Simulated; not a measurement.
# Hf on the Li site in LiF: how the atoms around it move

Hf on the Li site in LiF, a crystal with space group Fm3̄m: neutral, in a supercell of 54 atoms whose total spin moment was set to 1 μB. The atoms were relaxed with PBEsol.

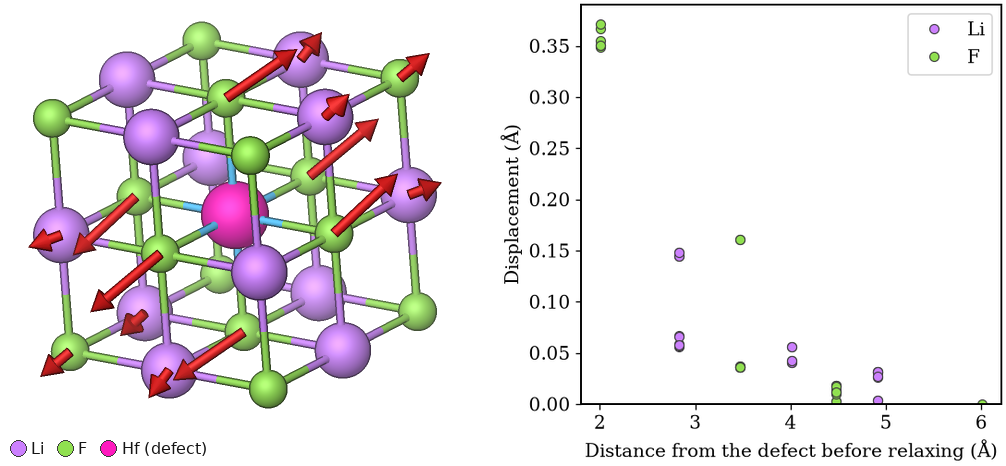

Left: the surroundings of the defect before relaxing, with arrows 4 times as long as the displacements. Right: how far each other atom moves.

The nearest neighbours of the Hf atom are six F. Their distance from it grows from 2.00 to 2.20 Å on average. Most of their motion is sideways. The largest displacement of another atom is 0.37 Å; beyond 4.2 Å, half the shortest distance between a defect and its periodic image, no atom moves by more than 0.04 Å.

Run time: 1.8 min on 4 threads of Arm Neoverse V1, shared host (relaxation of atoms, PBEsol, spin-polarised, Li26HfF27, 54 atoms, k-mesh 1×1×1, cutoff 420 eV).
